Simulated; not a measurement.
# TaAgO3: one candidate structure, part 2 of 3

Aim: relax TaAgO3 from this start, structure listed in a database for this formula (R-3c, No. 167), and see where it ends.

DFT r2SCAN, scalar-relativistic, plane waves, PAW.

**3. Rough relaxation on the coarse mesh**

input.yaml reads:

```yaml
crystal:
  lattice:
    - [2.7878282411, 1.6095533855, 4.6444450376]
    - [-2.7878282411, 1.6095533855, 4.6444450376]
    - [0.0, -3.2191067709, 4.6444450376]
  atoms:
    - { symbol: Ta, position: [0.0, 0.0, 0.0] }
    - { symbol: Ta, position: [0.5, 0.5, 0.5] }
    - { symbol: Ag, position: [0.75, 0.75, 0.75] }
    - { symbol: Ag, position: [0.25, 0.25, 0.25] }
    - { symbol: O, position: [0.806526, 0.693474, 0.25] }
    - { symbol: O, position: [0.693474, 0.25, 0.806526] }
    - { symbol: O, position: [0.25, 0.806526, 0.693474] }
    - { symbol: O, position: [0.193474, 0.306526, 0.75] }
    - { symbol: O, position: [0.75, 0.193474, 0.306526] }
    - { symbol: O, position: [0.306526, 0.75, 0.193474] }
basis:
  ecutwfc: 500
kpoints:
  mp_grid: { grid: [6, 6, 6] }
hamiltonian:
  xc: r2scan
scf:
  occupations: { method: gaussian, width: 0.1 }
  lower_state_search: "off"
output:
  forces: true
  stress: true
  eigenvalues: true
relax:
  adjacent_minimum: "off"
  f_tol: 0.04
  max_steps: 70
  cell: { stress_tol: 0.4 }
```

Run with:

```console
dft run input.yaml --threads 1 --pin off --max-ram 2560MiB --backend cpu --events-out ev --progress --plain --runs-dir out
```

The log of the run:

```text
Warning: RAYON_NUM_THREADS=1 ignored (pool sized by the plan → 1); use --threads N
Engine: dft, x86_64-unknown-linux-gnu
Pseudopotentials: kind: paw
Pseudopotential: Ta, paw, valence charge 13, recommended cutoff 500 eV (meta_gga), Ta.paw
Pseudopotential: Ag, paw, valence charge 19, recommended cutoff 500 eV (meta_gga), Ag.paw
Pseudopotential: O, paw, valence charge 6, recommended cutoff 500 eV (meta_gga), O.paw
Functional definition: r2SCAN
  parameter k0 = 0.174
  parameter k1 = 0.065
  parameter a1 = 4.9479
  exchange = r2scan_x(k0 = k0, k1 = k1, a1 = a1)
  correlation = r2scan_c
Crystal: 10 atoms, lattice volume = 125.042 Å³
Basis set: ecut = 500 eV, 3161 PW (Γ), exchange–correlation on 180×180×180 points (64 copies of the dense FFT grid, shifted against one another)
Bands: 60, of which v1, the nominal top of the filled ones, is band 50 counted from 1 (49 counted from 0)
Symmetry: 12 space group operations
Space group: R-3c (ITA 167), of the structure as read, at distance tolerance 5.0e-5 Å
k-points: 32 of 216
Non-local potential: Ta, projectors of the file, l = 0: 3, l = 1: 2, l = 2: 2, l = 3: 1
Non-local potential: Ag, projectors of the file, l = 0: 3, l = 1: 2, l = 2: 2, l = 3: 1
Non-local potential: O, projectors of the file, l = 0: 2, l = 1: 2, l = 2: 1
PAW form: soft (Blöchl's): semilocal exchange-correlation on the pseudo side does not see the compensation charge
PAW frozen core: Ta, regenerated for the run's functional (the file was generated under x = pbe(κ = 0.804, μ = 0.2195149727645171), c = pbe(β = 0.06672455060314922))
PAW frozen core: Ag, regenerated for the run's functional (the file was generated under x = pbe(κ = 0.804, μ = 0.2195149727645171), c = pbe(β = 0.06672455060314922))
PAW frozen core: O, regenerated for the run's functional (the file was generated under x = pbe(κ = 0.804, μ = 0.2195149727645171), c = pbe(β = 0.06672455060314922))
PAW one-centre angular grid: Ta, 590 points (default); XC on 160 Gauss nodes
PAW one-centre angular grid: Ag, 590 points (default); XC on 160 Gauss nodes
PAW one-centre angular grid: O, 302 points (default); XC on 160 Gauss nodes
Initial density: superposition of atomic densities (neutral atoms: chi_scale 0, normalization atom), corrected by the library's trained network
Initial wavefunctions: pseudopotential atomic-orbital guess
Functional: x = r2scan, c = r2scan; τ floored in thin density (d = 2e-4 eV/Å³)
SCF iter   1: F=-38514.547072 eV  HF=-38514.607710 eV  |F-HF|=6.06e-2  |Δ(HF+E_count)|=         —  Δρ=1.27e-2  dr2=2.31e-1  dr2_τ=4.63e-1  ethr=1.77e-3  ⟨swp⟩=5.8  Hψ=6847  notcnv=0  defer=1
preconditioner: auto → Resta (q_TF=auto, 2.629 Å⁻¹)  ε∞=7.5  [insulator: Δε(μ)=2.607 eV  Ē_g=10.738 eV  σ=0.100 eV  W_gap=1.00  n_scr=32 (ndim 8)  ℏωp=27.4 eV  f_vac=0.000  D(μ)=0.00/eV (n_scr^D=0)  ε∞_Penn≈7.5]
SCF iter   2: F=-38514.657498 eV  HF=-38514.661753 eV  |F-HF|=4.26e-3  |Δ(HF+E_count)|=   5.40e-2  Δρ=6.07e-3  dr2=2.38e-2  dr2_τ=9.56e-3  ethr=2.31e-4  ⟨swp⟩=2.0  Hψ=3631  notcnv=0  defer=83
SCF iter   3: F=-38514.661193 eV  HF=-38514.662168 eV  |F-HF|=9.76e-4  |Δ(HF+E_count)|=   4.15e-4  Δρ=2.47e-3  dr2=4.61e-3  dr2_τ=5.10e-4  ethr=2.38e-5  ⟨swp⟩=1.0  Hψ=1965  notcnv=0  defer=83
SCF iter   4: F=-38514.662067 eV  HF=-38514.662051 eV  |F-HF|=1.52e-5  |Δ(HF+E_count)|=   1.17e-4  Δρ=3.24e-4  dr2=7.36e-5  dr2_τ=2.32e-5  ethr=4.61e-6  ⟨swp⟩=2.8  Hψ=3085  notcnv=0  defer=83
SCF iter   5: F=-38514.662229 eV  HF=-38514.662224 eV  |F-HF|=5.15e-6  |Δ(HF+E_count)|=   1.73e-4  Δρ=1.19e-4  dr2=9.26e-6  dr2_τ=1.67e-6  ethr=7.36e-8  ⟨swp⟩=2.1  Hψ=2777  notcnv=0  defer=83
SCF iter   6: F=-38514.662231 eV  HF=-38514.662231 eV  |F-HF|=1.03e-7  |Δ(HF+E_count)|=   6.79e-6  Δρ=2.07e-5  dr2=3.80e-7  dr2_τ=6.48e-8  ethr=9.26e-9  ⟨swp⟩=2.0  Hψ=3437  notcnv=0  defer=83
SCF iter   7: F=-38514.662231 eV  HF=-38514.662231 eV  |F-HF|=3.99e-9  |Δ(HF+E_count)|=   2.08e-7  Δρ=4.36e-6  dr2=2.83e-8  dr2_τ=1.45e-9  ethr=1.00e-10  ⟨swp⟩=9.8  Hψ=7527  notcnv=0
SCF 1 converged in 7 iterations: F = -38514.662231 eV  dr2 = 2.83e-8
relax step   1: F+E_penalty+E_count = -38514.66223106 eV  Δ(F+E_penalty+E_count) = +0.000e0 eV  max|allowed force component| = 8.816e-2 eV/Å  Δτ_max = 0.0000 Å  P = -6.676 GPa  Ω = 125.042 Å³  (7 SCF iters, dr2 threshold 1.00e-7 eV, accepted)
Crystal: 10 atoms, lattice volume = 120.045 Å³
Basis set: ecut = 500 eV, 3053 PW (Γ), exchange–correlation on 180×180×180 points (64 copies of the dense FFT grid, shifted against one another)
Initial density: handed on by an earlier stage of this run
Initial wavefunctions: those handed on with the density
iter 1 solved again at ethr=2.66e-5 eV; its pass at ethr=3.10e-3 eV (dr2=2.66e-2 eV) is discarded
SCF iter   1: F=-38514.725045 eV  HF=-38514.567109 eV  |F-HF|=1.58e-1  |Δ(HF+E_count)|=         —  Δρ=5.12e-3  dr2=2.60e-2  dr2_τ=1.97e-1  ethr=2.66e-5  ⟨swp⟩=1.2  Hψ=8789  notcnv=0
preconditioner: auto → Resta (q_TF=auto, 2.646 Å⁻¹)  ε∞=7.6  [insulator: Δε(μ)=2.270 eV  Ē_g=10.875 eV  σ=0.100 eV  W_gap=1.00  n_scr=26 (ndim 8)  ℏωp=27.9 eV  f_vac=0.000  D(μ)=0.00/eV (n_scr^D=0)  ε∞_Penn≈7.6]
SCF iter   2: F=-38514.735334 eV  HF=-38514.739913 eV  |F-HF|=4.58e-3  |Δ(HF+E_count)|=   1.73e-1  Δρ=2.84e-3  dr2=8.80e-3  dr2_τ=3.49e-4  ethr=2.60e-5  ⟨swp⟩=2.0  Hψ=3968  notcnv=0
SCF iter   3: F=-38514.736296 eV  HF=-38514.738710 eV  |F-HF|=2.41e-3  |Δ(HF+E_count)|=   1.20e-3  Δρ=1.80e-3  dr2=2.95e-3  dr2_τ=3.97e-4  ethr=8.80e-6  ⟨swp⟩=2.0  Hψ=3517  notcnv=0
SCF iter   4: F=-38514.737932 eV  HF=-38514.738021 eV  |F-HF|=8.88e-5  |Δ(HF+E_count)|=   6.88e-4  Δρ=4.62e-4  dr2=2.17e-4  dr2_τ=1.72e-5  ethr=2.95e-6  ⟨swp⟩=2.0  Hψ=2823  notcnv=0
SCF iter   5: F=-38514.738134 eV  HF=-38514.738136 eV  |F-HF|=2.29e-6  |Δ(HF+E_count)|=   1.15e-4  Δρ=1.21e-4  dr2=1.18e-5  dr2_τ=2.29e-6  ethr=2.17e-7  ⟨swp⟩=2.2  Hψ=3036  notcnv=0
SCF iter   6: F=-38514.738136 eV  HF=-38514.738139 eV  |F-HF|=3.03e-6  |Δ(HF+E_count)|=   2.54e-6  Δρ=5.90e-5  dr2=3.97e-6  dr2_τ=4.80e-7  ethr=1.18e-8  ⟨swp⟩=2.0  Hψ=3008  notcnv=0
SCF iter   7: F=-38514.738138 eV  HF=-38514.738138 eV  |F-HF|=6.11e-8  |Δ(HF+E_count)|=   7.63e-7  Δρ=1.06e-5  dr2=1.29e-7  dr2_τ=3.30e-9  ethr=1.00e-9  ⟨swp⟩=4.1  Hψ=7540  notcnv=0
the search or the solves at the SCF's close seem to have found levels that the self-consistency loop had missed (the run counts 1). By its estimate they hold under 1e-12 electrons; where the run keeps them, the occupations were computed again with them
SCF 2 converged in 7 iterations: F = -38514.738138 eV  dr2 = 1.29e-7
relax step   2: F+E_penalty+E_count = -38514.73813819 eV  Δ(F+E_penalty+E_count) = -7.591e-2 eV  max|allowed force component| = 4.365e-2 eV/Å  Δτ_max = 0.0026 Å  P = +2.253 GPa  Ω = 120.045 Å³  energy of the carried Pulay correction = +2.816e-3 eV  (7 SCF iters, dr2 threshold 1.00e-6 eV, accepted)
Crystal: 10 atoms, lattice volume = 121.262 Å³
Basis set: ecut = 500 eV, 3077 PW (Γ), exchange–correlation on 180×180×180 points (64 copies of the dense FFT grid, shifted against one another)
iter 1 solved again at ethr=1.81e-6 eV; its pass at ethr=3.10e-3 eV (dr2=1.81e-3 eV) is discarded
SCF iter   1: F=-38514.745130 eV  HF=-38514.734870 eV  |F-HF|=1.03e-2  |Δ(HF+E_count)|=         —  Δρ=1.34e-3  dr2=1.81e-3  dr2_τ=1.37e-2  ethr=1.81e-6  ⟨swp⟩=1.7  Hψ=8590  notcnv=0
preconditioner: auto → Resta (q_TF=auto, 2.642 Å⁻¹)  ε∞=7.6  [insulator: Δε(μ)=2.338 eV  Ē_g=10.812 eV  σ=0.100 eV  W_gap=1.00  n_scr=32 (ndim 8)  ℏωp=27.8 eV  f_vac=0.000  D(μ)=0.00/eV (n_scr^D=0)  ε∞_Penn≈7.6]
SCF iter   2: F=-38514.745807 eV  HF=-38514.746134 eV  |F-HF|=3.27e-4  |Δ(HF+E_count)|=   1.13e-2  Δρ=7.50e-4  dr2=6.27e-4  dr2_τ=2.63e-5  ethr=1.81e-6  ⟨swp⟩=2.0  Hψ=3648  notcnv=0
SCF iter   3: F=-38514.746010 eV  HF=-38514.746176 eV  |F-HF|=1.66e-4  |Δ(HF+E_count)|=   4.15e-5  Δρ=4.79e-4  dr2=2.05e-4  dr2_τ=2.66e-5  ethr=6.27e-7  ⟨swp⟩=2.0  Hψ=3390  notcnv=0
SCF iter   4: F=-38514.746123 eV  HF=-38514.746128 eV  |F-HF|=5.65e-6  |Δ(HF+E_count)|=   4.74e-5  Δρ=1.25e-4  dr2=1.55e-5  dr2_τ=1.39e-6  ethr=2.05e-7  ⟨swp⟩=2.0  Hψ=2734  notcnv=0
SCF iter   5: F=-38514.746128 eV  HF=-38514.746128 eV  |F-HF|=1.34e-7  |Δ(HF+E_count)|=   1.01e-7  Δρ=3.45e-5  dr2=9.48e-7  dr2_τ=1.74e-7  ethr=1.00e-9  ⟨swp⟩=4.9  Hψ=8984  notcnv=0
SCF 3 converged in 5 iterations: F = -38514.746128 eV  dr2 = 9.48e-7
relax step   3: F+E_penalty+E_count = -38514.74612813 eV  Δ(F+E_penalty+E_count) = -7.990e-3 eV  max|allowed force component| = 9.846e-3 eV/Å  Δτ_max = 0.0001 Å  P = -0.111 GPa  Ω = 121.262 Å³  energy of the carried Pulay correction = +2.120e-3 eV  (5 SCF iters, dr2 threshold 1.00e-6 eV, accepted)
Initial wavefunctions: pseudopotential atomic-orbital guess (no wavefunctions were taken with the density)
iter 1 solved again at ethr=2.08e-8 eV; its pass at ethr=3.10e-3 eV (dr2=2.08e-5 eV) is discarded
SCF iter   1: F=-38514.743819 eV  HF=-38514.743817 eV  |F-HF|=2.21e-6  |Δ(HF+E_count)|=         —  Δρ=1.04e-4  dr2=2.17e-6  dr2_τ=7.26e-6  ethr=2.08e-8  ⟨swp⟩=4.1  Hψ=12318  notcnv=0
preconditioner: auto → Resta (q_TF=auto, 2.642 Å⁻¹)  ε∞=7.6  [insulator: Δε(μ)=2.322 eV  Ē_g=10.808 eV  σ=0.100 eV  W_gap=1.00  n_scr=32 (ndim 8)  ℏωp=27.8 eV  f_vac=0.000  D(μ)=0.00/eV (n_scr^D=0)  ε∞_Penn≈7.6]
SCF iter   2: F=-38514.743945 eV  HF=-38514.743944 eV  |F-HF|=7.04e-7  |Δ(HF+E_count)|=   1.27e-4  Δρ=5.25e-5  dr2=6.11e-7  dr2_τ=4.22e-7  ethr=2.17e-9  ⟨swp⟩=2.1  Hψ=2724  notcnv=0
SCF iter   3: F=-38514.743945 eV  HF=-38514.743945 eV  |F-HF|=4.59e-9  |Δ(HF+E_count)|=   7.37e-7  Δρ=1.68e-5  dr2=1.43e-7  dr2_τ=5.46e-8  ethr=6.11e-10  ⟨swp⟩=2.3  Hψ=2952  notcnv=0
SCF iter   4: F=-38514.743945 eV  HF=-38514.743945 eV  |F-HF|=8.95e-10  |Δ(HF+E_count)|=   4.92e-8  Δρ=3.09e-6  dr2=1.13e-8  dr2_τ=9.07e-10  ethr=1.43e-10  ⟨swp⟩=2.8  Hψ=3199  notcnv=0
SCF iter   5: F=-38514.743945 eV  HF=-38514.743945 eV  |F-HF|=1.67e-10  |Δ(HF+E_count)|=   1.34e-9  Δρ=9.44e-7  dr2=5.70e-10  dr2_τ=1.54e-10  ethr=6.40e-12  ⟨swp⟩=4.9  Hψ=6450  notcnv=0
SCF 4 converged in 5 iterations: F = -38514.743945 eV  dr2 = 5.70e-10
relax step   4: F+E_penalty+E_count = -38514.74394496 eV  Δ(F+E_penalty+E_count) = +2.183e-3 eV  max|allowed force component| = 9.711e-3 eV/Å  Δτ_max = 0.0000 Å  P = -0.102 GPa  Ω = 121.262 Å³  stress off target by 1.21e-1 GPa  SCF on the basis re-selected at this cell (its energy is not comparable with the rows above)  (5 SCF iters)
basis re-selected at this cell: Δ(F+E_penalty+E_count) = +2.183e-3 eV, ΔP = +0.009 GPa vs the last step (what re-selecting the basis moved, of the pressure what is left beyond the Pulay correction that the steps carried, after the strain that the cell walked since its last selection, with what the two solves' SCF thresholds leave and, on support functions, any second-order correction that the steps lacked; it is no measure of the basis error at this ecutwfc). This SCF's stress stands 1.21e-1 GPa from its target on what of the cell is left free (relax.cell.stress_tol is 4.00e-1 GPa) and its largest allowed force component is 9.71e-3 eV/Å (relax.f_tol is 4.00e-2 eV/Å): within both
SCF converged after 5 iterations
Free energy (F): -38514.743945 eV
Harris-Foulkes:  -38514.743945 eV  (|F-HF|=1.67e-10)
Internal energy: -38514.743945 eV  (E = F + TS)
E sigma→0 (E₀):  -38514.743945 eV
Fermi energy:    12.393410 eV
--- Per-component energies (eV) ---
  E_band       = -964.771646
  E_kinetic    = 2843.686452
  E_local      = -8145.580835  (includes V_loc(G=0)·N_el)
  E_nonlocal   = 485.090427
  E_hartree    = 3338.861987
  E_xc         = -1201.132940
  E_vxc        = -1594.800467  (∫ρ·V_xc dr)
  E_paw        = -25659.386970  (= ΣΔE_a)
  E_vpaw       = -1330.365019  (= ΣTr[D̂ρ^β])
  E_aug_tail   = 0.006443  (compensation charges beyond the density's cutoff)
  E_vtau       = 99.465463  (kinetic-family band-sum trace: ∫τ·v_τ [+ j·A + Jᵃ·Aᵃ] dr)
  E_ewald      = -10173.565682
  E_core_change = -2.722827  (= ΣΔE_core)
  E_smearing   = -0.000000  (= −TS)
  E_closure    = 0.000000  (closes the sum)
  Σ components = -38514.743945   (vs F -38514.743945, Δ=0.00e0)
--- Forces (eV/Å), atoms counted from 1 ---
  atom   1  Ta     0.00000000     0.00000000     0.00000000
  atom   2  Ta    -0.00000000     0.00000000     0.00000000
  atom   3  Ag    -0.00000000    -0.00000000    -0.00000000
  atom   4  Ag     0.00000000     0.00000000     0.00000000
  atom   5  O      0.00971052    -0.00000000    -0.00000000
  atom   6  O     -0.00485526    -0.00840956     0.00000000
  atom   7  O     -0.00485526     0.00840956    -0.00000000
  atom   8  O     -0.00971052     0.00000000     0.00000000
  atom   9  O      0.00485526    -0.00840956     0.00000000
  atom  10  O      0.00485526     0.00840956    -0.00000000
  max |Σ_I F_I| component: 5.20e-18 eV/Å
--- Stress (GPa, compression-positive) ---
       -0.092864      -0.000000       0.000000
       -0.000000      -0.092864      -0.000000
        0.000000      -0.000000      -0.120971
  P = ⅓ Tr σ = -0.1022 GPa (-1.022 kbar)
--- Band table (eV; the first three rows and the last of 32) ---
  k-point 0: bands = ["-80.0276", "-80.0275", "-58.6894", "-58.6874", "-42.7302", "-42.7290", "-42.7276", "-42.7276", "-42.7264", "-42.7264", "-24.5974", "-24.5974", "-24.5873", "-24.4958", "-24.4958", "-24.4830", "-8.1330", "-7.3530", "-7.3530", "-6.3467", "-6.3462", "-6.3462", "5.0493", "5.0493", "5.1507", "5.7700", "5.7700", "5.8511", "7.7141", "7.7141", "7.8857", "8.9620", "9.0945", "9.1010", "9.1010", "9.1630", "9.1630", "9.6021", "9.6021", "9.6986", "9.6986", "9.8636", "9.9293", "9.9826", "9.9826", "10.4688", "10.4688", "10.6828", "11.0355", "11.0355", "13.7192", "13.7472", "13.7472", "14.1064", "16.1858", "16.9540", "16.9540", "17.4998", "18.5772", "18.5772"]
  k-point 1: bands = ["-80.0276", "-80.0275", "-58.6893", "-58.6875", "-42.7301", "-42.7290", "-42.7275", "-42.7275", "-42.7265", "-42.7265", "-24.5908", "-24.5907", "-24.5805", "-24.5030", "-24.5027", "-24.4902", "-8.0258", "-7.2934", "-7.2921", "-6.4829", "-6.4227", "-6.4221", "5.2496", "5.2515", "5.3522", "5.8076", "5.8924", "5.9744", "7.3863", "7.6119", "7.7377", "8.3888", "8.6021", "8.8728", "9.0397", "9.1600", "9.3086", "9.5068", "9.5781", "9.6327", "9.7442", "9.8824", "9.9594", "9.9852", "10.1967", "10.4099", "10.4120", "10.8503", "10.9910", "11.0833", "13.9793", "14.0221", "14.0715", "14.6596", "16.4596", "16.9224", "16.9650", "17.2554", "18.7036", "18.7612"]
  k-point 2: bands = ["-80.0276", "-80.0276", "-58.6889", "-58.6879", "-42.7299", "-42.7293", "-42.7273", "-42.7273", "-42.7267", "-42.7267", "-24.5728", "-24.5724", "-24.5616", "-24.5222", "-24.5216", "-24.5095", "-7.7262", "-7.1271", "-7.1220", "-6.8385", "-6.6235", "-6.6210", "5.7084", "5.7912", "5.8039", "6.1921", "6.2532", "6.3507", "6.7178", "7.2122", "7.2733", "7.6845", "7.8059", "8.1090", "8.8113", "9.0583", "9.1851", "9.2305", "9.3972", "9.5199", "9.8045", "9.9326", "9.9858", "10.0259", "10.3464", "10.7316", "10.7775", "10.8053", "11.0923", "11.1408", "14.4362", "14.7593", "14.8778", "15.9457", "16.2067", "16.5679", "16.6407", "17.1080", "19.5292", "19.6034"]
  k-point 31: bands = ["-80.0276", "-80.0276", "-58.6884", "-58.6884", "-42.7296", "-42.7296", "-42.7270", "-42.7270", "-42.7270", "-42.7270", "-24.5471", "-24.5471", "-24.5471", "-24.5471", "-24.5364", "-24.5364", "-7.3062", "-7.3062", "-6.8786", "-6.8786", "-6.8786", "-6.8786", "6.3031", "6.3031", "6.4791", "6.4791", "6.4791", "6.4791", "6.9810", "6.9810", "6.9810", "6.9810", "7.1796", "7.1796", "8.8907", "8.8907", "8.8907", "8.8907", "9.1486", "9.1486", "10.0166", "10.0166", "10.0166", "10.0166", "10.6917", "10.6917", "10.9672", "10.9672", "10.9672", "10.9672", "15.2031", "15.2031", "15.8620", "15.8620", "15.8620", "15.8620", "16.9797", "16.9797", "20.8188", "20.8188"]
--- Relaxed structure (3 steps of the walk, 3 accepted, 1 SCFs on fresh bases) ---
  F+E_penalty+E_count = -38514.74394496 eV   max|allowed force component| = 9.711e-3 eV/Å   (the final SCF, on the basis selected at the relaxed cell)
  cell:  # Å, volume = 121.2618 Å³
    - [2.761927210615415, 1.5945994185474293, 4.588903673165581]
    - [-2.761927210615415, 1.5945994185474293, 4.588903673165581]
    - [1.0085749536838354e-34, -3.1891988370454563, 4.588903673182747]
  atoms:
    - { symbol: Ta, position: [-4.621629339413933e-21, -4.5000963217389805e-21, 9.121725661085471e-21] }
    - { symbol: Ta, position: [0.49999999999999994, 0.49999999999999994, 0.5000000000000001] }
    - { symbol: Ag, position: [0.75, 0.75, 0.7500000000000001] }
    - { symbol: Ag, position: [0.24999999999999997, 0.24999999999999997, 0.25000000000000006] }
    - { symbol: O, position: [0.8069985533092172, 0.693001446690783, 0.2500000000000001] }
    - { symbol: O, position: [0.6930014466907831, 0.2500000000000001, 0.8069985533092172] }
    - { symbol: O, position: [0.24999999999999994, 0.806998553309217, 0.6930014466907829] }
    - { symbol: O, position: [0.19300144669078284, 0.3069985533092172, 0.7500000000000001] }
    - { symbol: O, position: [0.75, 0.19300144669078284, 0.3069985533092172] }
    - { symbol: O, position: [0.3069985533092171, 0.75, 0.19300144669078292] }
```

Run time: 2 min. Hardware: 1 thread of AMD EPYC 7R43 (Zen 3), shared host; peak memory 0.97 GiB.

Relaxation path:

| step | energy from step 1 (eV/cell) | largest force component (eV/Å) | pressure (GPa) | volume (Å³) |
| --- | --- | --- | --- | --- |
| 1 | 0.0000 | 0.0882 | -6.68 | 125.04 |
| 2 | -0.0759 | 0.0436 | 2.25 | 120.05 |
| 3 | -0.0839 | 0.0098 | -0.11 | 121.26 |
| 4 | -0.0817 | 0.0097 | -0.10 | 121.26 |

Step 1 is the start. Step 4 repeats the geometry before it on a plane-wave basis chosen anew for that cell, so its energy need not be comparable with the rows above.

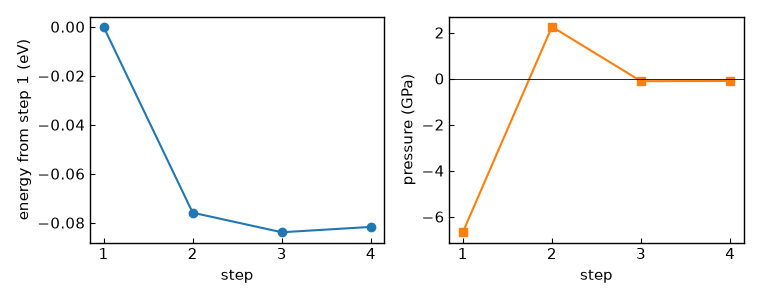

Energy and pressure along the relaxation.

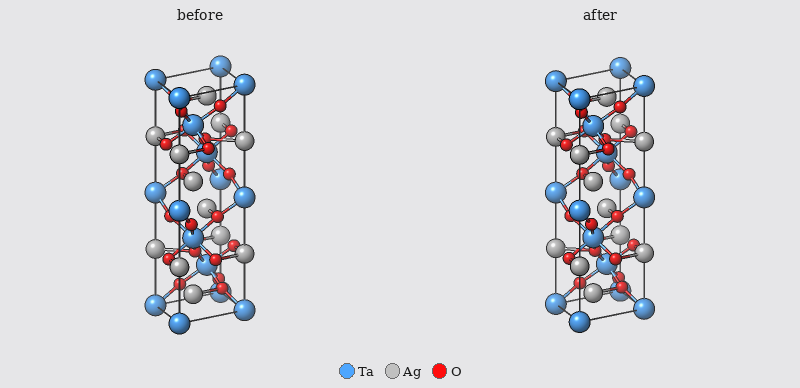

The structure before (left) and after (right) the relaxation, drawn at the same scale.

Lengths and angles in the start's conventional setting:

|  | before | after | change |
| --- | --- | --- | --- |
| a (Å) | 5.576 | 5.524 | -0.9 % |
| b (Å) | 5.576 | 5.524 | -0.9 % |
| c (Å) | 13.933 | 13.767 | -1.2 % |
| volume (Å³/atom) | 12.50 | 12.13 | -3.0 % |
| shortest distance (Å) | 2.010 | 1.989 | -1.0 % |
| space group (0.01 Å) | R-3c | R-3c | same |

Forces and stress were held to the start's 12 operations: a distortion of lower symmetry was not tested.

(Continued in part 3 of 3.)
